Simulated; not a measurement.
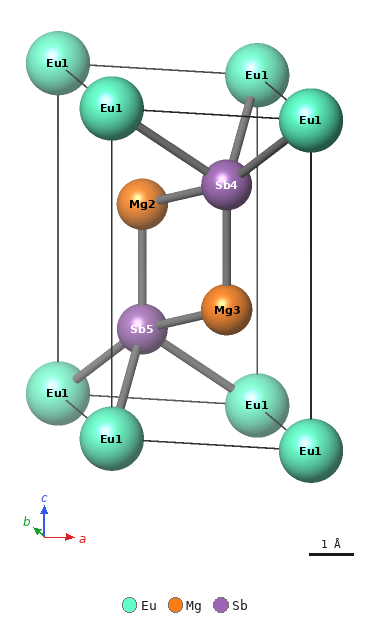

Fig. 1: The input geometry (ball-and-stick view of the cell of the calculation, seen slightly off an axis; atoms are numbered from 1 in the order of the input). An atom can appear more than once, as a periodic image. Near neighbours in the periodic cell (some may lie outside the picture): Eu has 6 Sb at 3.35 Å; Mg has 4 Sb at 2.87 to 2.93 Å; Sb has 3 Eu at 3.35 Å and 4 Mg at 2.87 to 2.93 Å.

**Single-point calculation of EuMg₂Sb₂**

EuMg₂Sb₂ (P-3m1, 5 atoms in the cell), computed with DFT PBE+U, scalar-relativistic, plane waves, PAW, Ueff = 6 eV on Eu f, spin-polarised.

The structure derives from an entry of the Crystallography Open Database. It belongs to a series of runs on one base structure; here: coarse mesh, to find the state of the open shells. Figures and captions count atoms from 1; the log counts them from 0 in places.

The input:
```yaml
crystal:
  lattice:
    - [4.7105984381, 0.0, 0.0]
    - [-2.355299219, 4.0794979143, 0.0]
    - [0.0, 0.0, 7.7496613181]
  atoms:
    - { symbol: Eu, position: [0.0, 0.0, 0.0], spin: 7.0 }
    - { symbol: Mg, position: [0.3333333333, 0.6666666667, 0.6308] }
    - { symbol: Mg, position: [0.6666666667, 0.3333333333, 0.3692] }
    - { symbol: Sb, position: [0.6666666667, 0.3333333333, 0.7471] }
    - { symbol: Sb, position: [0.3333333333, 0.6666666667, 0.2529] }
basis:
  ecutwfc: 420
  ecutrho_ratio: 4
kpoints:
  mp_grid: { grid: [4, 4, 2] }
hamiltonian:
  xc: pbe
  hubbard: { sites: [{ species: Eu, l: f, u_eff: 6.0 }] }
scf:
  occupations: { method: gaussian, width: 0.05 }
output:
  forces: true
  stress: true
  eigenvalues: true
  populations: true
  hubbard: { sites: [{ species: Eu, l: f }] }
magnetization:
  spin_polarized: true
```

Hardware: 4 threads of Arm Neoverse V2, 24 GiB of memory available, shared host.

Run as:
```bash
dft run input.yaml --threads 4 --pin off --max-ram 7168MiB --backend cpu --events-out ev --progress --plain --runs-dir out
```

Log:
```
Eu: projections on atomic orbitals take those of the free atom [Kr 4d10] 4f7 5s2 5p6 5d0 6s2, of charge +0.00 (hamiltonian.pseudopotentials.projection_atoms); the dataset's partial waves leave at most 1.0e-3 of an orbital's norm unspanned inside its sphere
Mg: projections on atomic orbitals take those of the free atom [He] 2s2 2p6 3s2, of charge +0.00 (hamiltonian.pseudopotentials.projection_atoms); the dataset's partial waves leave at most 2.0e-8 of an orbital's norm unspanned inside its sphere
Sb: projections on atomic orbitals take those of the free atom [Kr] 4d10 5s2 5p3, of charge +0.00 (hamiltonian.pseudopotentials.projection_atoms); the dataset's partial waves leave at most 3.6e-6 of an orbital's norm unspanned inside its sphere
Engine: dft, aarch64-unknown-linux-gnu
Pseudopotentials: kind: paw
Pseudopotential: Eu, paw, valence charge 17, recommended cutoff 420 eV (normal), Eu.paw
Pseudopotential: Mg, paw, valence charge 10, recommended cutoff 420 eV (normal), Mg.paw
Pseudopotential: Sb, paw, valence charge 15, recommended cutoff 420 eV (normal), Sb.paw
Functional definition: PBE
  parameter kappa = 0.804
  parameter beta = 0.06672455060314922
  exchange = pbe_x(kappa = kappa, mu = beta*pi^2/3)
  correlation = pbe_c(beta = beta)
Crystal: 5 atoms, lattice volume = 148.924 Å³
Basis set: ecut = 420 eV, 2875 PW (Γ), exchange–correlation on 64×64×108 points (8 copies of the dense FFT grid, shifted against one another)
Bands: 47, of which v1, the nominal top of the filled ones, is band 34 counted from 1 (33 counted from 0)
Symmetry: 12 space group operations
Space group: P-3m1 (ITA 164), of the structure as read, at distance tolerance 5.3e-5 Å
Magnetic group: BNS 164.85 (UNI 1315), of the structure as read, at distance tolerance 5.3e-5 Å
k-points: 8 of 32
Non-local potential: Eu, projectors of the file, l = 0: 3, l = 1: 2, l = 2: 2, l = 3: 3
Non-local potential: Mg, projectors of the file, l = 0: 3, l = 1: 2, l = 2: 1
Non-local potential: Sb, projectors of the file, l = 0: 2, l = 1: 2, l = 2: 2, l = 3: 2
PAW form: soft (Blöchl's): semilocal exchange-correlation on the pseudo side does not see the compensation charge
PAW one-centre angular grid: Eu, 590 points (default); XC on 64 Gauss nodes
PAW one-centre angular grid: Mg, 110 points (default); XC on 64 Gauss nodes
PAW one-centre angular grid: Sb, 590 points (default); XC on 64 Gauss nodes
Initial density: superposition of atomic densities (chi_scale 0.1, normalization cell, long waves kept (reshape's long-wave potential 0.10 eV rms))
Initial wavefunctions: pseudopotential atomic-orbital guess
Functional: x = pbe(κ = 0.804, μ = 0.2195149727645171), c = pbe(β = 0.06672455060314922)
SCF iter   1: F=—  HF=-25584.936377 eV  |F-HF|=—  |Δ(HF+E_count)|=         —  Δρ=4.20e-2 (↑4.20e-2 ↓2.32e-2)  dr2=3.54e0  dr2_m=6.62e-1  M=7.000 μB ∫|m|=7.151 μB  β_m=0.30  ethr=3.10e-3  ⟨swp⟩=6.9  Hψ=3404  notcnv=0  defer=5
preconditioner: auto → Resta (q_TF=auto, 2.388 Å⁻¹)  ε∞=4.1  [insulator: Δε(μ)=0.346 eV  Ē_g=8.326 eV  σ=0.050 eV  W_gap=0.51  n_scr=34 (ndim 8)  ℏωp=14.6 eV  f_vac=0.008  D(μ)=1.06/eV (n_scr^D=2)  ε∞_Penn≈4.1]
spin=Collinear: Resta preconditioning applied to the charge; magnetization (m = ρ↑ − ρ↓) channel mixes plain (no charge-response kernel on spin).
SCF iter   2: F=—  HF=-25585.352286 eV  |F-HF|=—  |Δ(HF+E_count)|=   4.16e-1  Δρ=2.35e-2 (↑2.35e-2 ↓1.54e-2)  dr2=1.16e0  dr2_m=2.46e-1  M=7.000 μB ∫|m|=7.136 μB  β_m=0.44  ethr=3.10e-3  ⟨swp⟩=4.2  Hψ=1615  notcnv=0  defer=2
SCF iter   3: F=—  HF=-25586.312440 eV  |F-HF|=—  |Δ(HF+E_count)|=   9.60e-1  Δρ=9.50e-3 (↑9.50e-3 ↓6.01e-3)  dr2=2.36e-1  dr2_m=3.47e-2  M=7.000 μB ∫|m|=7.179 μB  β_m=0.62  ethr=1.73e-3  ⟨swp⟩=4.2  Hψ=2076  notcnv=0
SCF iter   4: F=—  HF=-25586.592179 eV  |F-HF|=—  |Δ(HF+E_count)|=   2.80e-1  Δρ=1.86e-3 (↑1.86e-3 ↓1.46e-3)  dr2=1.81e-2  dr2_m=7.35e-4  M=7.000 μB ∫|m|=7.200 μB  β_m=0.68  ethr=3.52e-4  ⟨swp⟩=5.1  Hψ=2109  notcnv=0  defer=2
SCF iter   5: F=—  HF=-25586.595866 eV  |F-HF|=—  |Δ(HF+E_count)|=   3.69e-3  Δρ=7.25e-4 (↑7.25e-4 ↓6.55e-4)  dr2=4.02e-3  dr2_m=4.98e-5  M=7.000 μB ∫|m|=7.201 μB  β_m=0.84  ethr=2.70e-5  ⟨swp⟩=2.9  Hψ=1057  notcnv=0
SCF iter   6: F=—  HF=-25586.598141 eV  |F-HF|=—  |Δ(HF+E_count)|=   2.27e-3  Δρ=1.62e-4 (↑1.60e-4 ↓1.62e-4)  dr2=2.05e-4  dr2_m=3.93e-6  M=7.000 μB ∫|m|=7.202 μB  β_m=0.87  ethr=6.00e-6  ⟨swp⟩=2.2  Hψ=1195  notcnv=0
SCF iter   7: F=—  HF=-25586.598298 eV  |F-HF|=—  |Δ(HF+E_count)|=   1.57e-4  Δρ=8.47e-5 (↑8.47e-5 ↓5.75e-5)  dr2=4.12e-5  dr2_m=1.01e-6  M=7.000 μB ∫|m|=7.204 μB  β_m=0.94  ethr=3.06e-7  ⟨swp⟩=2.0  Hψ=1152  notcnv=0
Initial density: handed on by an earlier stage of this run
iter 1 solved again at ethr=6.37e-8 eV; its pass at ethr=1.49e-6 eV (dr2=4.27e-5 eV) is discarded
SCF iter   1: F=—  HF=-25586.598298 eV  |F-HF|=—  |Δ(HF+E_count)|=         —  Δρ=7.62e-5 (↑7.62e-5 ↓5.71e-5)  dr2=3.90e-5  dr2_m=6.32e-7  M=7.000 μB ∫|m|=7.204 μB  ethr=6.37e-8  ⟨swp⟩=2.9  Hψ=6381  notcnv=0
iteration 1: the SCF starts in the orbital order of the open f shells that the search before it chose, by its bands or by converging an SCF in each of two, with that order's moments; no other order was found more than 0.2 meV higher (one found slightly lower counts as degenerate)
preconditioner: auto → Resta (q_TF=auto, 2.388 Å⁻¹)  ε∞=4.3  [insulator: Δε(μ)=0.492 eV  Ē_g=8.016 eV  σ=0.050 eV  W_gap=1.00  n_scr=34 (ndim 8)  ℏωp=14.6 eV  f_vac=0.028  D(μ)=0.00/eV (n_scr^D=0)  ε∞_Penn≈4.3]
spin=Collinear: Resta preconditioning applied to the charge; magnetization (m = ρ↑ − ρ↓) channel mixes plain (no charge-response kernel on spin).
SCF iter   2: F=—  HF=-25586.598359 eV  |F-HF|=—  |Δ(HF+E_count)|=   6.09e-5  Δρ=6.59e-5 (↑6.59e-5 ↓4.50e-5)  dr2=8.55e-5  dr2_m=6.02e-7  M=7.000 μB ∫|m|=7.203 μB  β_m=0.30  ethr=5.83e-8  ⟨swp⟩=2.1  Hψ=1148  notcnv=0
SCF iter   3: F=—  HF=-25586.598346 eV  |F-HF|=—  |Δ(HF+E_count)|=   1.34e-5  Δρ=2.34e-5 (↑2.34e-5 ↓2.31e-5)  dr2=2.22e-5  dr2_m=3.98e-9  M=7.000 μB ∫|m|=7.204 μB  β_m=0.41  ethr=5.83e-8  ⟨swp⟩=1.6  Hψ=838  notcnv=0
SCF iter   4: F=—  HF=-25586.598342 eV  |F-HF|=—  |Δ(HF+E_count)|=   3.81e-6  Δρ=5.64e-6 (↑5.07e-6 ↓5.64e-6)  dr2=5.47e-7  dr2_m=1.94e-9  M=7.000 μB ∫|m|=7.204 μB  β_m=0.43  ethr=3.32e-8  ⟨swp⟩=2.0  Hψ=840  notcnv=0
SCF iter   5: F=-25586.598342 eV  HF=-25586.598342 eV  |F-HF|=1.36e-7  |Δ(HF+E_count)|=   1.47e-7  Δρ=3.49e-6 (↑3.49e-6 ↓3.36e-6)  dr2=8.71e-8  dr2_m=1.52e-9  M=7.000 μB ∫|m|=7.204 μB  ethr=1.49e-10  ⟨swp⟩=6.4  Hψ=3348  notcnv=0
SCF 1 converged in 5 iterations: F = -25586.598342 eV  dr2 = 8.71e-8
  greatest PAW one-centre occupation: 1.000 electrons in one spin orbital (limit 2), on the Mg atom at site 2 (counted from 0), in its partial waves of l = 0
SCF converged after 12 iterations (7 of them in the search for the orbital order of the open f shells)
Magnetization: 7.0000 μB (37.0000 up, 30.0000 down)
Absolute magnetization: 7.2049 μB (∫|ρ↑−ρ↓|, with the PAW one-centre terms)
Spin contamination: 0.0119 ħ² per cell (⟨S²⟩ above its minimum at these occupations)
Per-site moments (μB) at R_I (Å): [(6.943518676354583, 1.382813301714103), (-0.00792464871884784, 1.1818607296904915), (-0.007924648718847791, 1.1818607296904915), (-0.022692161674256254, 1.1818607296904915), (-0.022692161674256812, 1.1818607296904915)]
Free energy (F): -25586.598342 eV
Harris-Foulkes:  -25586.598342 eV  (|F-HF|=1.36e-7)
Internal energy: -25586.598342 eV  (E = F + TS)
E sigma→0 (E₀):  -25586.598342 eV
Fermi energy:    8.106961 eV
--- Per-component energies (eV) ---
  E_band       = -1117.010361
  E_kinetic    = 916.892628
  E_local      = -8869.328541  (includes V_loc(G=0)·N_el)
  E_nonlocal   = 1399.111820
  E_hartree    = 3603.825847
  E_xc         = -511.455637
  E_vxc        = -469.631308  (∫ρ·V_xc dr)
  E_hubbard    = 0.071581  (on-site DFT+U / exact-exchange correction)
  E_vhub       = -20.838500  (the Hubbard potential's part of the band-sum identity)
  E_paw        = -16131.909011  (= ΣΔE_a)
  E_vpaw       = -1280.863112  (= ΣTr[D̂ρ^β])
  E_aug_tail   = -0.000010  (compensation charges beyond the density's cutoff)
  E_ewald      = -5993.807021
  E_smearing   = -0.000000  (= −TS)
  E_closure    = 0.000000  (closes the sum)
  Σ components = -25586.598342   (vs F -25586.598342, Δ=0.00e0)
--- Forces (eV/Å), atoms counted from 1 ---
  atom   1  Eu    -0.00000000     0.00000000     0.00000000
  atom   2  Mg     0.00000000    -0.00000000    -0.05435923
  atom   3  Mg    -0.00000000     0.00000000     0.05435923
  atom   4  Sb    -0.00000000     0.00000000     0.01315453
  atom   5  Sb     0.00000000    -0.00000000    -0.01315453
  max |Σ_I F_I| component: 2.08e-17 eV/Å
--- Stress (GPa, compression-positive) ---
        0.803869      -0.000000       0.000000
       -0.000000       0.803869      -0.000000
        0.000000      -0.000000       0.214731
  P = ⅓ Tr σ = 0.6075 GPa (6.075 kbar)
--- Band table (eV; the first three rows and the last of 16) ---
  k-point 0 ↑: bands = ["-68.2894", "-68.2889", "-35.0458", "-35.0436", "-35.0436", "-35.0422", "-35.0403", "-35.0403", "-32.7375", "-20.1207", "-20.1207", "-20.1206", "-20.1206", "-20.1132", "-20.1131", "-20.1013", "-20.1013", "-20.1009", "-20.1009", "-11.6450", "-11.5770", "-11.5770", "-1.8338", "-0.8678", "3.7285", "5.5975", "5.6123", "5.6123", "5.6839", "5.7191", "5.7191", "5.7712", "6.4876", "6.4876", "7.7880", "7.7880", "7.8635", "9.2663", "9.2697", "9.7141", "10.0023", "10.0023", "10.6256", "10.6256", "11.6159", "11.6159", "13.2099"]
  k-point 1 ↑: bands = ["-68.2894", "-68.2889", "-35.0458", "-35.0436", "-35.0436", "-35.0422", "-35.0403", "-35.0403", "-32.7375", "-20.1214", "-20.1214", "-20.1200", "-20.1200", "-20.1132", "-20.1131", "-20.1013", "-20.1013", "-20.1009", "-20.1009", "-11.6452", "-11.5770", "-11.5770", "-1.5063", "-1.3221", "4.7470", "5.4690", "5.5945", "5.5945", "5.6699", "5.7211", "5.7211", "5.7712", "5.9547", "6.7680", "6.7680", "7.2895", "7.2895", "9.1190", "9.8417", "9.8417", "10.0237", "11.4967", "11.7497", "11.7497", "12.0272", "12.0272", "12.6054"]
  k-point 2 ↑: bands = ["-68.2894", "-68.2889", "-35.0458", "-35.0445", "-35.0437", "-35.0414", "-35.0402", "-35.0401", "-32.7367", "-20.1212", "-20.1208", "-20.1204", "-20.1198", "-20.1128", "-20.1126", "-20.1014", "-20.1011", "-20.1009", "-20.1004", "-11.6356", "-11.6118", "-11.5845", "-1.4687", "-0.7673", "4.2309", "4.9313", "5.3698", "5.6116", "5.6421", "5.6875", "5.7117", "5.7254", "5.7573", "6.0034", "6.4095", "7.0242", "7.0513", "8.9472", "9.9050", "10.6312", "10.9338", "10.9372", "11.3514", "11.9025", "12.1319", "13.0278", "13.0712"]
  k-point 7 ↓: bands = ["-68.2913", "-68.2911", "-35.0479", "-35.0475", "-35.0465", "-35.0432", "-35.0427", "-35.0424", "-29.5909", "-20.1262", "-20.1258", "-20.1257", "-20.1246", "-20.1181", "-20.1181", "-20.1067", "-20.1065", "-20.1062", "-20.1060", "-9.3131", "-9.2926", "-9.2696", "-0.9363", "-0.7116", "4.1624", "4.2123", "5.4628", "5.7963", "6.2692", "6.6246", "9.7453", "9.7828", "11.1244", "11.2293", "11.6153", "12.1139", "12.5086", "12.5233", "13.3719", "14.1300", "14.2811", "15.0648", "15.7696", "15.8660", "15.9377", "16.2655", "16.3800"]
Occupation matrices written to [file]
--- Löwdin populations: 5 sites ---
  site symbol       q [e]    m [muB]
     0     Eu     16.9380     7.1046
     1     Mg      8.6842    -0.0055
     2     Mg      8.6842    -0.0055
     3     Sb     16.1707    -0.0477
     4     Sb     16.1707    -0.0477
  spilling = 0.005255 (of n_electrons = 67.000000)
--- Occupation matrices: 1 shell (run DFT+U table (all-electron-ortho-atomic); ε = 5.73e-4) ---
  Eu0 f_4F: site group D3d (-3m)
  Eu0 f_4F up     Tr n = 6.9850  λ = 0.997 0.997 0.997 0.998 0.998 0.999 0.999  [3× y(3x2-y2) 0.28 Eu(0.67) | 4× x(x2-3y2) 0.25 Eu(0.50)]
  Eu0 f_4F dn     Tr n = 0.0089  λ = 0.000 0.001 0.001 0.001 0.002 0.002 0.002  [y(3x2-y2) 0.50 A2u(1.00) | 3× x(x2-3y2) 0.33 Eu(0.67) | 3× z(x2-y2) 0.30 Eu(0.67)]
  Tr n, λ and their labels are of the run-group-symmetrised matrices; stabiliser: 12 of 24 elements of G0×{1,Θ} (closed), max defect 6.0e-15 at τ = 1.2e-4
```

File populations.tsv:
```
# site	symbol	l	j	q_up	q_dn
# orbitals = lowdin
# n_electrons = 67.000000
# spilling = 0.005255
# projection_atom_Eu: [Kr 4d10] 4f7 5s2 5p6 5d0 6s2
# projection_atom_Mg: [He] 2s2 2p6 3s2
# projection_atom_Sb: [Kr] 4d10 5s2 5p3
0	Eu	0_5S	-	0.988003	0.990999
0	Eu	0_6S	-	0.233711	0.212439
0	Eu	1_5P	-	2.996297	2.992351
0	Eu	2_5D	-	0.816774	0.709085
0	Eu	3_4F	-	6.986561	0.011825
1	Mg	0_2S	-	0.998135	0.998110
1	Mg	0_3S	-	0.341302	0.346786
1	Mg	1_2P	-	2.999956	2.999957
2	Mg	0_2S	-	0.998135	0.998110
2	Mg	0_3S	-	0.341302	0.346786
2	Mg	1_2P	-	2.999956	2.999957
3	Sb	0_5S	-	0.823649	0.827743
3	Sb	1_5P	-	2.240129	2.283812
3	Sb	2_4D	-	4.997726	4.997617
4	Sb	0_5S	-	0.823649	0.827743
4	Sb	1_5P	-	2.240129	2.283812
4	Sb	2_4D	-	4.997726	4.997617
```

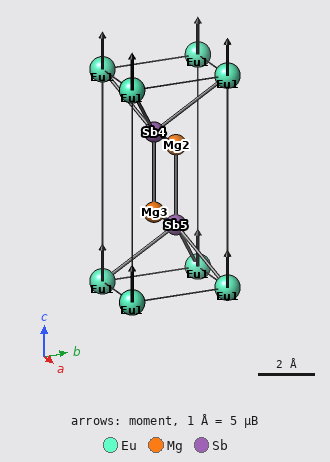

Fig. 2: Magnetic moments of the sites as black arrows (ball-and-stick view of the cell of the calculation, seen slightly off an axis; atoms are numbered from 1 in the order of the input); small moments hardly show. The run is collinear, so the axis drawn is arbitrary. Site moments: Eu1 (6.94 μB). They are counted near the atoms and needn't add up to the moment of the cell.

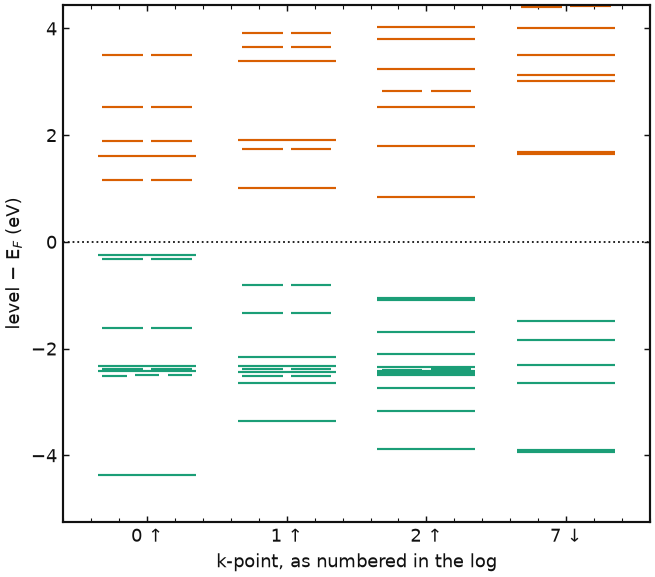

Fig. 3: Kohn–Sham levels near the Fermi level (dotted) at the few k-points that the log prints; levels within 0.02 eV of each other stand side by side. Among these points the highest filled and lowest empty levels are 1.08 eV apart; the gap on the full mesh, 0.49 eV, has an edge at a point that isn't printed.

Key numbers:

- outcome: converged
- space group (tolerance 0.01 Å): P-3m1 (164)
- electrons treated: 67
- free energy: −25586.5983 eV
- Fermi energy: 8.107 eV
- gap on the k-point mesh: 0.49 eV
- net moment of the cell: 7.00 μB
- integrated absolute moment: 7.20 μB
- pressure: 0.61 GPa
- largest force (length of the vector): 0.054 eV/Å
- wall time: 5.5 s (CPU time 19 s)
- peak memory: 0.54 GiB

Remarks:

Warnings of the run: the state was not tested for a lower one. DFT+U on an f shell has many self-consistent states, and spin–orbit coupling is left out here.
